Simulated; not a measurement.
# Charge state 0 of B_N in AlN (P6_3mc), part 2 of 2

How does the lattice of AlN (P6_3mc) respond to B_N at charge 0, and which states lie at the filling edge? The model is a cell of 72 host atoms with 1 N taken out and 1 B put in.

Plane-wave PAW DFT, r2SCAN; relaxation and single points of a defect supercell.

So far: The starting structure; Relaxing the atoms, r2SCAN.

### Step 3. Single point on the relaxed structure

Level of this step: plane-wave PAW DFT, r2SCAN; single point of a neutral defect supercell on the structure relaxed with r2SCAN; PAW set soft_1.

Defect states can disperse in a cell of this size, so the energy is taken again at a 2×2×2 shifted mesh, on the relaxed structure. This run also reports how far each state near the gap is spread.

The sampling is now a 2×2×2 shifted mesh.

Input file q0.point/input.yaml:

```yaml
crystal:
  checkpoint: "../q0.relax_smeared.run"
  host: checkpoint
basis:
  ecutwfc: 500
  xc_grid: 2
hamiltonian:
  xc: r2scan
  pseudopotentials: { kind: paw, paw: { folder: soft_1 } }
kpoints:
  mp_grid: { grid: [2, 2, 2], shift: [0.5, 0.5, 0.5] }
scf:
  occupations: { method: fermi_dirac, width: 0.01 }
  max_iter: 80
output:
  forces: true
  eigenvalues: true
  charged_corrections:
    epsilon: [4.49, 4.49, 4.72]
    static_epsilon: [8.15, 8.15, 9.65]
    defect_position: [0.555556, 0.444444, 0.440398]
  eigenstates: { localisation: true }
  populations: true
  band_densities: [{ bands: [v1, v1] }, { bands: [c1, c1] }]
  write_density: true
  write_potential: true
  volumetric_format: npy
  elf: true
checkpoint:
  read: "../q0.relax_smeared.run"
  write: "../q0.point.run"
  compress: false
  write_wavefunctions: false
  write_every: 100000
```

The run is started by

```console
$ dft run input.yaml --threads 4 --pin off --max-ram 7536MiB --backend cpu --events-out ev --progress --plain --runs-dir out
```

Numbers of over 12 decimals in the logs are rounded to 6 here.

Log:

```text
[...]
crystal.checkpoint: the structure is that of <dir>, a `relax` run, at its step 9: its result, under r2scan at a charge of 0 e; 72 atoms read, 0 with a starting moment; crystal.structure_sha256 for this input is
[...]
Crystal: 72 atoms, lattice volume = 748.907 Å³
Basis set: ecut = 500 eV, 18913 PW (Γ), exchange–correlation on 144×144×150 points (8 copies of the dense FFT grid, shifted against one another)
Bands: 215, of which v1, the nominal top of the filled ones, is band 143 counted from 1 (142 counted from 0)
Symmetry: 1 space group operations
[...]
k-points: 4 of 8 (time reversal used)
[...]
SCF iter   7: F=-33189.027811 eV  HF=-33189.027811 eV  |F-HF|=3.21e-8  |Δ(HF+E_count)|=   1.77e-7  Δρ=2.69e-6  dr2=5.36e-8  dr2_τ=7.34e-9  ethr=3.50e-11  ⟨swp⟩=14.0  Hψ=5919  notcnv=0
SCF 1 converged in 7 iterations: F = -33189.027811 eV  dr2 = 5.36e-8
[...]
SCF converged after 7 iterations
Free energy (F): -33189.027811 eV
[...]
Internal energy: -33189.027810 eV  (E = F + TS)
E sigma→0 (E₀):  -33189.027811 eV
Entropy (-TS):   -0.000000 eV (-0.000 meV/atom)
Fermi energy:    8.662069 eV
[...]
--- Forces (eV/Å), atoms counted from 1 ---
  atom   1  Al     0.01651844    -0.01899702    -0.04871031
  atom   2  Al    -0.05193721     0.05126996    -0.01616176
  [... 23 atoms left out ...]
  atom  26  Al    -0.03441552     0.04310715     0.08173022
  [... 1 atom left out ...]
  atom  28  N     -0.04431536     0.02650185     0.05096225
  [... 4 atoms left out ...]
  atom  33  Al     0.12228733     0.04363874     0.00042282
  atom  34  Al    -0.04791988    -0.08706373     0.00708353
  atom  35  B     -0.03867603     0.00662949    -0.00525360
  [... 1 atom left out ...]
  atom  37  Al    -0.00176094    -0.03299710    -0.03130806
  [... 2 atoms left out ...]
  atom  40  N     -0.03673165     0.06223005     0.04591467
  [... 2 atoms left out ...]
  atom  43  N      0.04917894    -0.03872629     0.02236011
  [... 14 atoms left out ...]
  atom  58  Al     0.06429992    -0.06832466    -0.10180050
  [... 1 atom left out ...]
  atom  60  N     -0.03354187     0.03586842    -0.04806790
  [... 12 atoms left out ...]
  max |Σ_I F_I| component: 2.10e-2 eV/Å
--- Band table (eV) ---
[...]
[... further k-points left out ...]
--- Löwdin populations: 72 sites ---
  site symbol       q [e]
     0     Al      1.8545
     1     Al      1.8458
  [... 23 atoms left out ...]
    25     Al      1.9670
  [... 1 atom left out ...]
    27      N      6.0277
  [... 4 atoms left out ...]
    32     Al      1.9202
    33     Al      1.9329
    34      B      3.9917
  [... 1 atom left out ...]
    36     Al      1.8525
  [... 2 atoms left out ...]
    39      N      6.0034
  [... 2 atoms left out ...]
    42      N      6.0670
  [... 14 atoms left out ...]
    57     Al      1.9687
  [... 1 atom left out ...]
    59      N      6.0483
  [... 12 atoms left out ...]
  spilling = 0.008387 (of n_electrons = 286.000000)
--- Band densities, each state counted as filled ---
  window                                       electrons  max residual (eV)  cut levels
  bands: [v1, v1]                               2.000000             1.9e-9           0
  bands: [c1, c1]                               2.000000             2.3e-4           0
```

It took 2.4 min on 4 threads of Arm Neoverse N1, shared host; peak memory 3.9 GiB.

Under r2SCAN at a 2×2×2 shifted mesh the largest force component on this structure is 0.12 eV/Å, so it isn't at rest in these settings.

From eigenstates.tsv, first k-point; energies on the run's zero. The participation number counts the atoms that a state is spread over, of 72; bands count from 0.

```tsv
spin	band	energy (eV)	occupation	participation	largest share on	share
both	137	6.425	2.00	37.0	N39	0.07
both	138	6.453	2.00	42.8	N47	0.04
both	139	6.513	2.00	37.5	N12	0.04
both	140	6.620	2.00	39.8	N51	0.04
both	141	8.203	2.00	4.8	B35	0.43
both	142	8.247	2.00	4.4	B35	0.44
both	143	8.822	0.00	4.4	B35	0.45
both	144	12.779	0.00	64.3	Al10	0.03
both	145	12.854	0.00	68.0	Al45	0.02
both	146	13.037	0.00	65.1	Al26	0.03
both	147	13.089	0.00	64.7	Al57	0.03
```

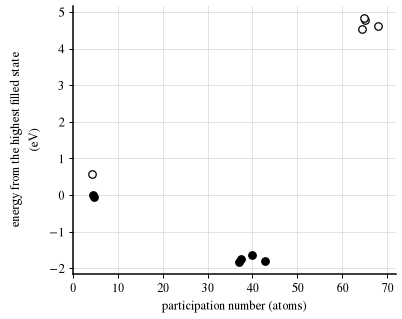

States next to the filling edge at the first k-point: energy against spread. Filled marks are occupied, open marks empty.

Under r2SCAN at the first k-point of a 2×2×2 shifted mesh, the highest filled state is spread over 4 of 72 atoms, and the lowest empty one, 0.58 eV above it, is spread over 4 of 72 atoms.

Valence electrons by atom (Löwdin), nearest atoms first, with the excess over far atoms of the same element, which can also hold differences between inequivalent host sites (the log counts sites from 0):

```tsv
atom	distance from the centre (Å)	electrons	excess
B35	0.16	3.992	-
Al34	1.97	1.933	0.069
Al33	2.00	1.920	0.056
Al58	2.04	1.969	0.104
Al26	2.08	1.967	0.103
N40	2.96	6.003	-0.065
N28	3.02	6.028	-0.041
Al37	3.02	1.853	-0.012
```

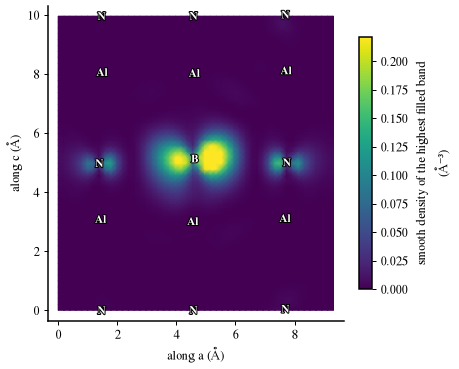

Smooth density of the highest filled band in the ac plane at fractional y = 0.444, through the centre, with atoms of Al and N and B within 0.45 Å of it.

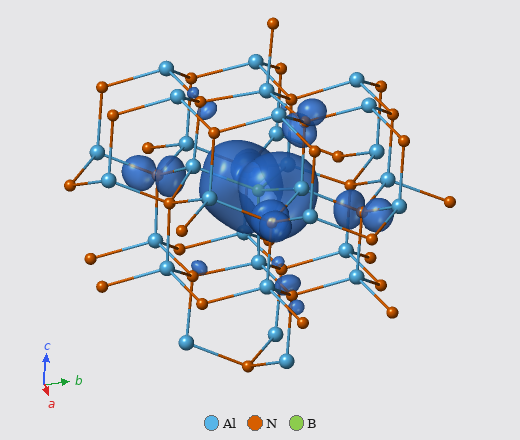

Surface of smooth density of the highest filled band = 0.023 Å⁻³, which holds about 70 % of the integral of its size. Atoms within 5.5 Å of the centre are drawn.

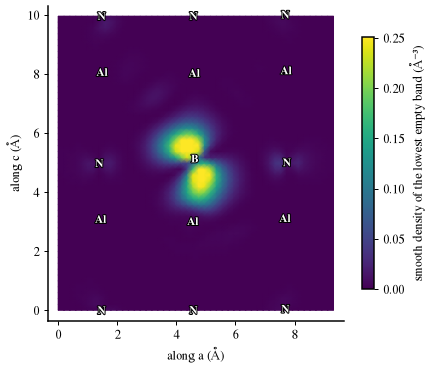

Smooth density of the lowest empty band in the ac plane at fractional y = 0.444, through the centre, with atoms of Al and N and B within 0.45 Å of it.

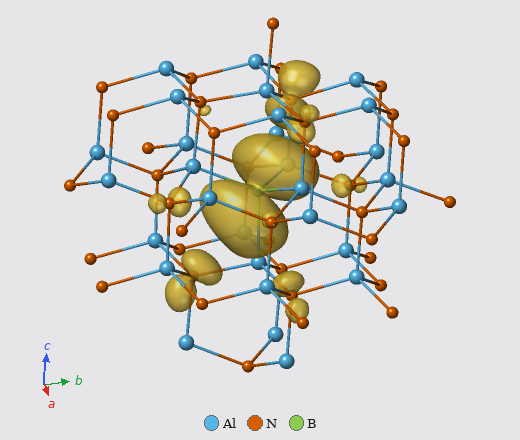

Surface of smooth density of the lowest empty band = 0.024 Å⁻³, which holds about 70 % of the integral of its size. Atoms within 5.5 Å of the centre are drawn.

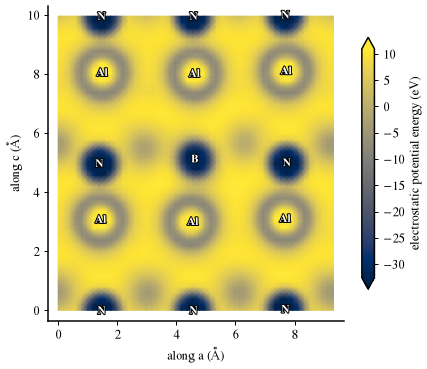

Electrostatic potential energy in the ac plane at fractional y = 0.444, through the centre, with atoms of Al and N and B within 0.45 Å of it. With pseudopotentials it is smooth inside the atoms' cores, unlike the true potential.

From the caveats of place-levels on the r2SCAN run of this state at a 2×2×2 shifted mesh, each cut to its opening words:

- charge 0: its displacements don't fall off away from the defect: farther atoms stand 0.022 Å off the host's places

### Step 4. What came out

```json
{
  "charge": "0",
  "total moment": "none, the run has no spin polarisation",
  "energy over the lowest state of this charge, uncorrected": "0.70 eV",
  "energy gained in the first finished relaxation of this state as set up": "3.54 eV, from the randomly displaced start",
  "largest displacement from the ideal sites": "0.20 Å",
  "neighbours of B35": "Al 1.97, Al 1.98, Al 2.04, Al 2.13, Al 2.90, N 2.92 Å",
  "move of B35 off its site": "0.16 Å",
  "highest filled state at the first k-point": "spread over 4 of 72 atoms",
  "lowest empty state at the first k-point": "0.58 eV above it, spread over 4 of 72 atoms"
}
```

What this shows: At charge 0 the cell relaxes by 3.54 eV from its start (a figure that depends in part on that start) in its first finished relaxation; after the last one (r2SCAN) atoms stand up to 0.20 Å from the ideal sites; at the first k-point the highest filled state is spread over 4 of 72 atoms and the lowest empty one lies 0.58 eV above it. place-levels (r2SCAN) holds charge 0 at 2 μB (lowest) and 0 μB (0.70 eV over the lowest), and puts (+1/0) at 1.47 eV and (0/−1) at 2.35 eV above the valence top, with a gap of 4.88 eV. Another run of this charge, with another spin or start, lies 0.70 eV lower under r2SCAN at a 2×2×2 shifted mesh, so this is not the ground state. The energy fell by 3.535 eV from the randomly displaced start; against the sites as typed, Al26 ends farthest off, by 0.20 Å, once the mean shift is taken out. Fixed occupations did not converge here, and a width of 0.01 eV did. Limits: r2SCAN makes the gap too small and tends to spread out bound carriers; force components of up to 0.12 eV/Å remain in a run at the final settings.

[Logs are printed without paths, hosts, clocks, repeated set-up lines and the standing remarks that a program may print on its own settings, such as how far it seeks lower states.]

[Hosts, paths, dates, database ids (printed as entryN), source tags and the programs' standing remarks are cut or masked in the printed files.]

[A defect's name tells the site on which it was built; relaxed atoms can leave that site.]

[For some hosts the program warned that the k-mesh of the response run may be too coarse for force constants and the static dielectric constant; such warnings are not shown here.]
